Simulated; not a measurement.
# Al₃N: geometry relaxation (part 1 of 2)

Al₃N (slab, 4 atoms in the cell), computed with DFT PBE, scalar-relativistic, plane waves, PAW, PAW set soft_1, no spin polarisation.

The structure derives from an entry of the Crystallography Open Database. The input holds or restrains some coordinates. Forces given for the steps count only the free coordinates.

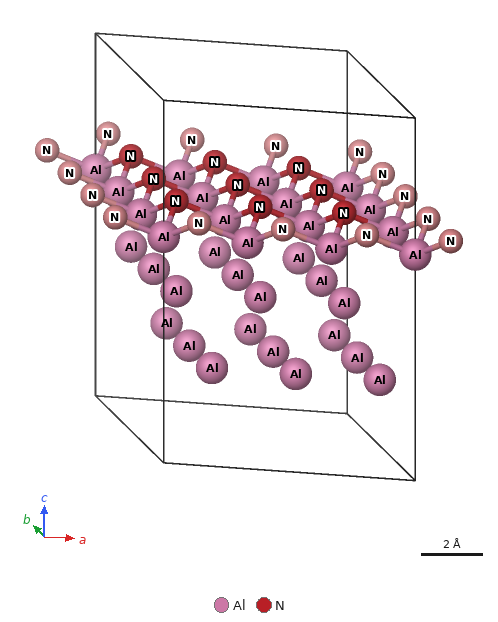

**Figure 1.** The structure as given in the input (ball-and-stick view of the 3 × 3 repeat of the cell, with the vacuum cut short, seen slightly off an axis; neighbours outside the cell are drawn fainter). An atom can appear more than once, as a periodic image.

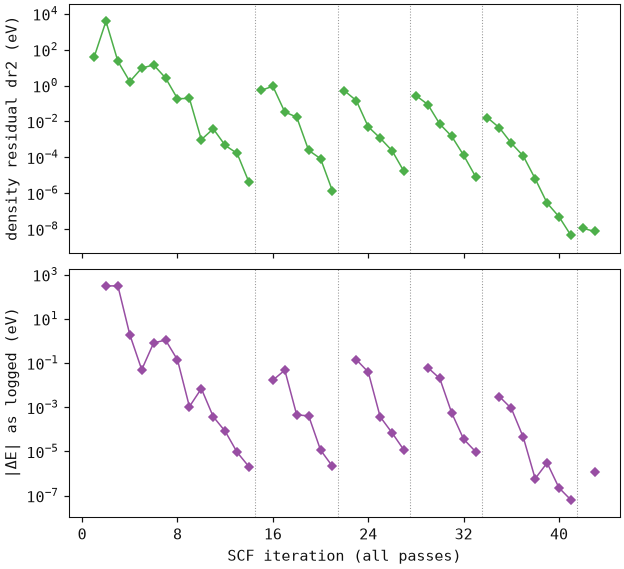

**Figure 2.** Convergence of the self-consistent field: density residual dr2 and size of the energy change against the SCF iteration. The dotted lines part the SCF passes of the relaxation: geometry steps, rejected trials and re-solves on a re-selected basis. The 6 passes take 2 to 14 iterations each, 43 in all.

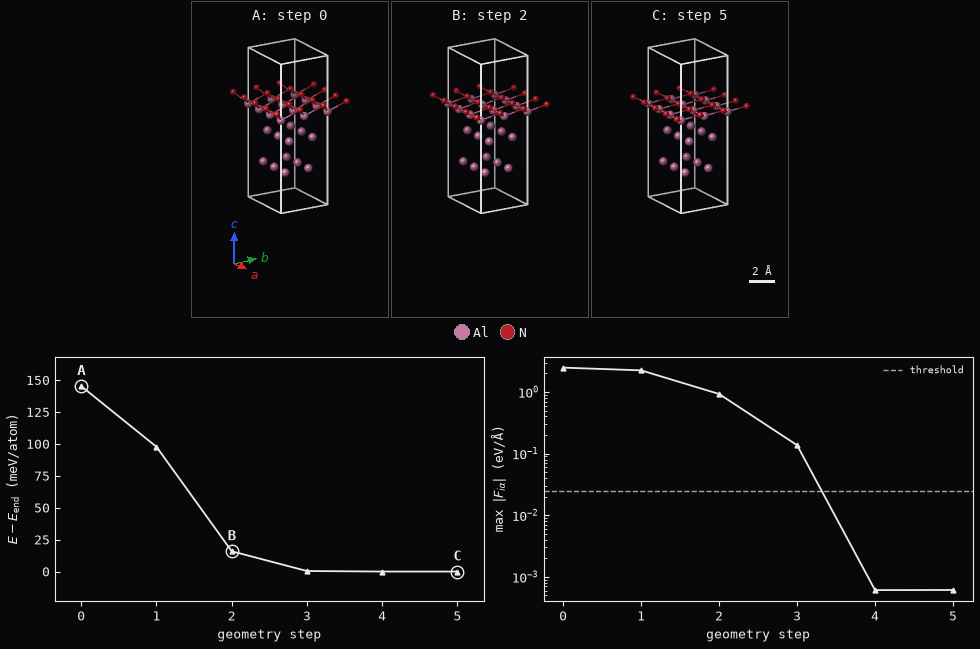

**Figure 3.** Frames of the restrained relaxation (ball-and-stick view of the 3 × 2 repeat of the cell, with the vacuum cut short, with bonded neighbours outside it, seen slightly off an axis) above the curves, on which the letters mark them (the first geometry is step 0 here and step 1 in the log).

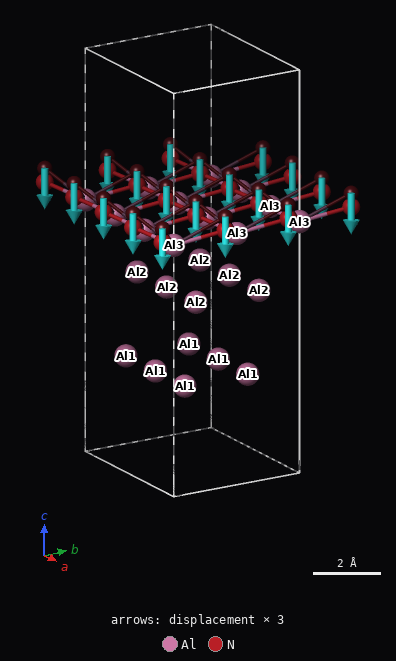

**Figure 4.** Start (faint) and end (solid) with the displacements as teal arrows, magnified 3 times (ball-and-stick view of the 3 × 2 repeat of the cell, with the vacuum cut short, with bonded neighbours outside it, seen slightly off an axis). The largest move is that of N4, 0.42 Å. Al stays in place. The lattice vectors keep their values. Among the contacts that change: Al3–N4 1.826 → 1.689 Å. Among the angles that change: N4–Al3–N4 103.0° → 115.5°, Al3–N4–Al3 103.0° → 115.5°. After 5 geometry steps the energy has fallen by 145 meV per atom. Largest force component: 2.5 eV/Å at the start, 0.00061 eV/Å at the end. (Atoms are counted from 1 in the order of the input.)

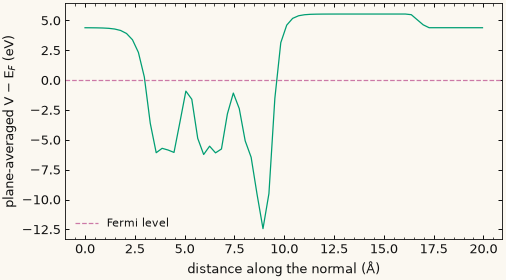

**Figure 5.** Plane average of the electrostatic potential energy of an electron across the cell, from the Fermi level. The vacuum level lies 5.54 eV above the Fermi level on the upper side and 4.39 eV on the lower.

The input and output of the run follow.

**The input**
```yaml
crystal:
  lattice:
    - [2.8567582919, 0.0, 0.0]
    - [-1.428379146, 2.4740252533, 0.0]
    - [0.0, 0.0, 20.1013781961]
  atoms:
    - { symbol: Al, position: [0.6666666667, 0.3333333333, 0.1989913309] }
    - { symbol: Al, position: [0.3333333333, 0.6666666667, 0.3134471576] }
    - { symbol: Al, position: [0.0, 0.0, 0.4278999237] }
    - { symbol: "N", position: [0.3333333333, 0.6666666667, 0.4668535952] }
basis:
  ecutwfc: 420
kpoints:
  mp_grid: { grid: [9, 9, 1] }
hamiltonian:
  xc: pbe
  pseudopotentials: { kind: paw, paw: { folder: soft_1 } }
scf:
  occupations: { method: gaussian, width: 0.1 }
output:
  forces: true
  eigenvalues: true
relax:
  adjacent_minimum: "off"
  f_tol: 0.025
  max_steps: 16
  constraints: [{ sites: [0, 1, 2] }, { sites: [3], fix: xy }]
efield:
  axis: 3
  dipole_correction: true
  ramp_width: 0.04
```

Launched with:
```bash
dft run input.yaml --threads 1 --pin off --max-ram 3072MiB --backend cpu --events-out ev --progress --plain --runs-dir out
```

**What the program printed**
```
Engine: dft, x86_64-unknown-linux-gnu
Pseudopotentials: kind: paw
Pseudopotential: Al, paw, valence charge 3, recommended cutoff 420 eV (normal), [file]
Pseudopotential: N, paw, valence charge 5, recommended cutoff 420 eV (normal), [file]
Functional definition: PBE
  parameter kappa = 0.804
  parameter beta = 0.06672455060314922
  exchange = pbe_x(kappa = kappa, mu = beta*pi^2/3)
  correlation = pbe_c(beta = beta)
Crystal: 4 atoms, lattice volume = 142.070 Å³
Basis set: ecut = 420 eV, 2791 PW (Γ), exchange–correlation on 40×40×270 points (8 copies of the dense FFT grid, shifted against one another)
Bands: 11, of which v1, the nominal top of the filled ones, is band 7 counted from 1 (6 counted from 0)
Symmetry: 6 space group operations
Space group: P3m1 (ITA 156), of the structure as read, at distance tolerance 5.2e-5 Å
k-points: 12 of 81 (time reversal used)
Non-local potential: Al, projectors of the file, l = 0: 2, l = 1: 2, l = 2: 1
Non-local potential: N, projectors of the file, l = 0: 2, l = 1: 2, l = 2: 1
PAW form: soft (Blöchl's): semilocal exchange-correlation on the pseudo side does not see the compensation charge
PAW one-centre angular grid: Al, 110 points (default); XC on 64 Gauss nodes
PAW one-centre angular grid: N, 110 points (default); XC on 64 Gauss nodes
Initial density: superposition of atomic densities (neutral atoms: chi_scale 0, normalization atom)
Initial wavefunctions: pseudopotential atomic-orbital guess
Functional: x = pbe(κ = 0.804, μ = 0.2195149727645171), c = pbe(β = 0.06672455060314922)
SCF iter   1: F=—  HF=-2000.696795 eV  |F-HF|=—  |Δ(HF+E_count)|=         —  Δρ=8.32e-2  dr2=3.72e1  ethr=3.10e-3  p=0.000 e·Å  D=6.34e-8 V/Å  ΔV_dip=-0.00 eV  dr2_dipole=1.28e1  V_vac-E_F(+/−)=7.63/7.63 eV  ⟨swp⟩=9.0  Hψ=1247  notcnv=0
efield: sawtooth ramp at fractional position 0.8129 (placed from the atoms, in the widest stretch of the axis that holds none; the zero of the levels goes with the place), width 0.0400; the density the first Hamiltonian is built on has a dipole p = 0.000 e·Å; the dipole correction subtracts the counter field D = 6.34e-8 V/Å, which shifts the + side's vacuum level by -0.00 eV against the − side's; the planar-averaged density in the ramp window peaks in size at 1.2e-7 e/Å³
preconditioner: auto → none  [insulator: Δε(μ)=0.376 eV  Ē_g=8.439 eV  σ=0.100 eV  W_gap=0.99  n_scr=10 (ndim 8)  ℏωp=10.8 eV  f_vac=0.503  D(μ)=0.05/eV (n_scr^D=0)  ε∞_Penn≈2.6]
SCF iter   2: F=—  HF=-2307.184944 eV  |F-HF|=—  |Δ(HF+E_count)|=    3.06e2  Δρ=3.10e-1  dr2=3.80e3  ethr=3.10e-3  p=-2.243 e·Å  D=-2.86e0 V/Å  ΔV_dip=57.44 eV  dr2_dipole=3.25e3  V_vac-E_F(+/−)=48.66/-8.77 eV  ⟨swp⟩=22.2  Hψ=2753  notcnv=0  defer=25  recentre
preconditioner: auto → LDOS  [insulator: Δε(μ)=0.292 eV  Ē_g=8.344 eV  σ=0.100 eV  W_gap=0.84  n_scr=10 (ndim 8)  ℏωp=11.6 eV  f_vac=0.523  D(μ)=1.09/eV (n_scr^D=6)  ε∞_Penn≈2.9  β→1.0]
SCF iter   3: F=—  HF=-1998.298895 eV  |F-HF|=—  |Δ(HF+E_count)|=    3.09e2  Δρ=5.88e-2  dr2=2.26e1  ethr=3.10e-3  p=-0.055 e·Å  D=-6.97e-2 V/Å  ΔV_dip=1.40 eV  dr2_dipole=8.41e0  V_vac-E_F(+/−)=8.83/7.42 eV  ⟨swp⟩=10.3  Hψ=1329  notcnv=0  defer=3
SCF iter   4: F=—  HF=-1996.386285 eV  |F-HF|=—  |Δ(HF+E_count)|=    1.91e0  Δρ=2.80e-2  dr2=1.66e0  ethr=3.10e-3  p=-0.081 e·Å  D=-1.04e-1 V/Å  ΔV_dip=2.08 eV  dr2_dipole=2.12e-4  V_vac-E_F(+/−)=10.30/8.20 eV  ⟨swp⟩=6.8  Hψ=524  notcnv=0  defer=2
SCF iter   5: F=—  HF=-1996.336314 eV  |F-HF|=—  |Δ(HF+E_count)|=   5.00e-2  Δρ=2.58e-2  dr2=9.34e0  ethr=3.10e-3  p=-0.118 e·Å  D=-1.50e-1 V/Å  ΔV_dip=3.02 eV  dr2_dipole=2.71e0  V_vac-E_F(+/−)=9.82/6.79 eV  ⟨swp⟩=3.7  Hψ=399  notcnv=0  recentre
SCF iter   6: F=—  HF=-1997.145862 eV  |F-HF|=—  |Δ(HF+E_count)|=   8.10e-1  Δρ=3.84e-2  dr2=1.41e1  ethr=3.10e-3  p=-0.041 e·Å  D=-5.23e-2 V/Å  ΔV_dip=1.05 eV  dr2_dipole=5.70e0  V_vac-E_F(+/−)=7.39/6.33 eV  ⟨swp⟩=6.6  Hψ=483  notcnv=0  defer=4
SCF iter   7: F=—  HF=-1996.060567 eV  |F-HF|=—  |Δ(HF+E_count)|=    1.09e0  Δρ=1.44e-2  dr2=2.63e0  ethr=3.10e-3  p=-0.069 e·Å  D=-8.84e-2 V/Å  ΔV_dip=1.78 eV  dr2_dipole=1.08e0  V_vac-E_F(+/−)=7.67/5.88 eV  ⟨swp⟩=4.9  Hψ=434  notcnv=0
SCF iter   8: F=—  HF=-1995.922993 eV  |F-HF|=—  |Δ(HF+E_count)|=   1.38e-1  Δρ=3.97e-3  dr2=1.85e-1  ethr=3.10e-3  p=-0.100 e·Å  D=-1.27e-1 V/Å  ΔV_dip=2.55 eV  dr2_dipole=8.67e-2  V_vac-E_F(+/−)=7.60/5.04 eV  ⟨swp⟩=3.2  Hψ=282  notcnv=0  defer=1
SCF iter   9: F=—  HF=-1995.924057 eV  |F-HF|=—  |Δ(HF+E_count)|=   1.06e-3  Δρ=3.75e-3  dr2=1.90e-1  ethr=1.32e-3  p=-0.120 e·Å  D=-1.52e-1 V/Å  ΔV_dip=3.06 eV  dr2_dipole=5.53e-2  V_vac-E_F(+/−)=7.78/4.72 eV  ⟨swp⟩=2.8  Hψ=177  notcnv=0  defer=1
SCF iter  10: F=—  HF=-1995.917126 eV  |F-HF|=—  |Δ(HF+E_count)|=   6.93e-3  Δρ=6.26e-4  dr2=9.60e-4  ethr=1.32e-3  p=-0.123 e·Å  D=-1.56e-1 V/Å  ΔV_dip=3.14 eV  dr2_dipole=4.59e-4  V_vac-E_F(+/−)=7.61/4.46 eV  ⟨swp⟩=1.7  Hψ=216  notcnv=0
SCF iter  11: F=—  HF=-1995.916754 eV  |F-HF|=—  |Δ(HF+E_count)|=   3.72e-4  Δρ=4.38e-4  dr2=3.86e-3  ethr=6.86e-6  p=-0.126 e·Å  D=-1.61e-1 V/Å  ΔV_dip=3.23 eV  dr2_dipole=1.61e-3  V_vac-E_F(+/−)=7.61/4.38 eV  ⟨swp⟩=2.5  Hψ=260  notcnv=0
SCF iter  12: F=—  HF=-1995.916673 eV  |F-HF|=—  |Δ(HF+E_count)|=   8.11e-5  Δρ=1.89e-4  dr2=4.57e-4  ethr=6.86e-6  p=-0.127 e·Å  D=-1.62e-1 V/Å  ΔV_dip=3.26 eV  dr2_dipole=2.06e-4  V_vac-E_F(+/−)=7.61/4.34 eV  ⟨swp⟩=1.0  Hψ=132  notcnv=0
SCF iter  13: F=—  HF=-1995.916663 eV  |F-HF|=—  |Δ(HF+E_count)|=   9.18e-6  Δρ=7.89e-5  dr2=1.65e-4  ethr=3.27e-6  p=-0.128 e·Å  D=-1.63e-1 V/Å  ΔV_dip=3.28 eV  dr2_dipole=7.74e-5  V_vac-E_F(+/−)=7.61/4.33 eV  ⟨swp⟩=1.0  Hψ=132  notcnv=0
SCF iter  14: F=-1995.916661 eV  HF=-1995.916665 eV  |F-HF|=4.10e-6  |Δ(HF+E_count)|=   2.01e-6  Δρ=3.86e-5  dr2=3.98e-6  ethr=1.12e-7  p=-0.129 e·Å  D=-1.64e-1 V/Å  ΔV_dip=3.29 eV  dr2_dipole=8.21e-7  V_vac-E_F(+/−)=7.62/4.32 eV  ⟨swp⟩=12.0  Hψ=1459  notcnv=0
SCF 1 converged in 14 iterations: F = -1995.916661 eV  dr2 = 3.98e-6
  greatest PAW one-centre occupation: 0.825 electrons in one spin orbital (limit 2), on the N atom at site 3 (counted from 0), in its partial waves of l = 0
relax step   1: F+E_penalty+E_count = -1995.91666132 eV  Δ(F+E_penalty+E_count) = +0.000e0 eV  max|allowed force component| = 2.483e0 eV/Å  Δτ_max = 0.0000 Å  (14 SCF iters, dr2 threshold 1.56e-5 eV, accepted)
Initial density: handed on by an earlier stage of this run
Initial wavefunctions: those handed on with the density
SCF iter   1: F=—  HF=-1996.170830 eV  |F-HF|=—  |Δ(HF+E_count)|=         —  Δρ=1.19e-2  dr2=5.36e-1  ethr=3.10e-3  p=-0.129 e·Å  D=-1.64e-1 V/Å  ΔV_dip=3.29 eV  dr2_dipole=1.23e-1  V_vac-E_F(+/−)=7.70/4.41 eV  ⟨swp⟩=3.2  Hψ=520  notcnv=0
efield: sawtooth ramp at fractional position 0.8129 (handed on by an earlier solve), width 0.0400; the density the first Hamiltonian is built on has a dipole p = -0.129 e·Å; the dipole correction subtracts the counter field D = -1.64e-1 V/Å, which shifts the + side's vacuum level by +3.29 eV against the − side's; the planar-averaged density in the ramp window peaks in size at 2.4e-6 e/Å³
preconditioner: auto → LDOS  [insulator: Δε(μ)=0.137 eV  Ē_g=8.069 eV  σ=0.100 eV  W_gap=0.65  n_scr=10 (ndim 8)  ℏωp=11.7 eV  f_vac=0.530  D(μ)=2.07/eV (n_scr^D=10)  ε∞_Penn≈3.1  β→1.0]
SCF iter   2: F=—  HF=-1996.154178 eV  |F-HF|=—  |Δ(HF+E_count)|=   1.67e-2  Δρ=1.38e-2  dr2=9.07e-1  ethr=3.10e-3  p=-0.119 e·Å  D=-1.51e-1 V/Å  ΔV_dip=3.04 eV  dr2_dipole=2.46e-1  V_vac-E_F(+/−)=7.32/4.28 eV  ⟨swp⟩=2.1  Hψ=330  notcnv=0
SCF iter   3: F=—  HF=-1996.106823 eV  |F-HF|=—  |Δ(HF+E_count)|=   4.74e-2  Δρ=1.68e-3  dr2=3.33e-2  ethr=3.10e-3  p=-0.121 e·Å  D=-1.54e-1 V/Å  ΔV_dip=3.10 eV  dr2_dipole=1.15e-2  V_vac-E_F(+/−)=7.45/4.35 eV  ⟨swp⟩=1.8  Hψ=160  notcnv=0
SCF iter   4: F=—  HF=-1996.107269 eV  |F-HF|=—  |Δ(HF+E_count)|=   4.46e-4  Δρ=1.18e-3  dr2=1.73e-2  ethr=2.38e-4  p=-0.121 e·Å  D=-1.54e-1 V/Å  ΔV_dip=3.10 eV  dr2_dipole=5.72e-3  V_vac-E_F(+/−)=7.44/4.34 eV  ⟨swp⟩=1.7  Hψ=259  notcnv=0
SCF iter   5: F=—  HF=-1996.106861 eV  |F-HF|=—  |Δ(HF+E_count)|=   4.08e-4  Δρ=3.11e-4  dr2=2.43e-4  ethr=1.23e-4  p=-0.121 e·Å  D=-1.54e-1 V/Å  ΔV_dip=3.09 eV  dr2_dipole=6.19e-5  V_vac-E_F(+/−)=7.42/4.33 eV  ⟨swp⟩=1.2  Hψ=134  notcnv=0
SCF iter   6: F=—  HF=-1996.106849 eV  |F-HF|=—  |Δ(HF+E_count)|=   1.15e-5  Δρ=1.04e-4  dr2=8.31e-5  ethr=7.14e-7  p=-0.120 e·Å  D=-1.53e-1 V/Å  ΔV_dip=3.07 eV  dr2_dipole=1.84e-5  V_vac-E_F(+/−)=7.41/4.34 eV  ⟨swp⟩=8.0  Hψ=978  notcnv=0
SCF iter   7: F=-1996.106852 eV  HF=-1996.106852 eV  |F-HF|=5.11e-7  |Δ(HF+E_count)|=   2.10e-6  Δρ=2.38e-5  dr2=1.31e-6  ethr=5.94e-7  p=-0.120 e·Å  D=-1.53e-1 V/Å  ΔV_dip=3.07 eV  dr2_dipole=1.35e-7  V_vac-E_F(+/−)=7.41/4.34 eV  ⟨swp⟩=7.3  Hψ=652  notcnv=0
SCF 2 converged in 7 iterations: F = -1996.106852 eV  dr2 = 1.31e-6
  greatest PAW one-centre occupation: 0.824 electrons in one spin orbital (limit 2), on the N atom at site 3 (counted from 0), in its partial waves of l = 0
relax step   2: F+E_penalty+E_count = -1996.10685203 eV  Δ(F+E_penalty+E_count) = -1.902e-1 eV  max|allowed force component| = 2.241e0 eV/Å  Δτ_max = 0.0808 Å  (7 SCF iters, dr2 threshold 1.00e-4 eV, accepted)
```

Run time: a run of the PBE relaxation behind this (4 atoms in its input) took 20 s of wall time on one thread of Arm Neoverse V1, with a peak memory of 0.31 GiB. The host was shared with other jobs. The program was a development build.
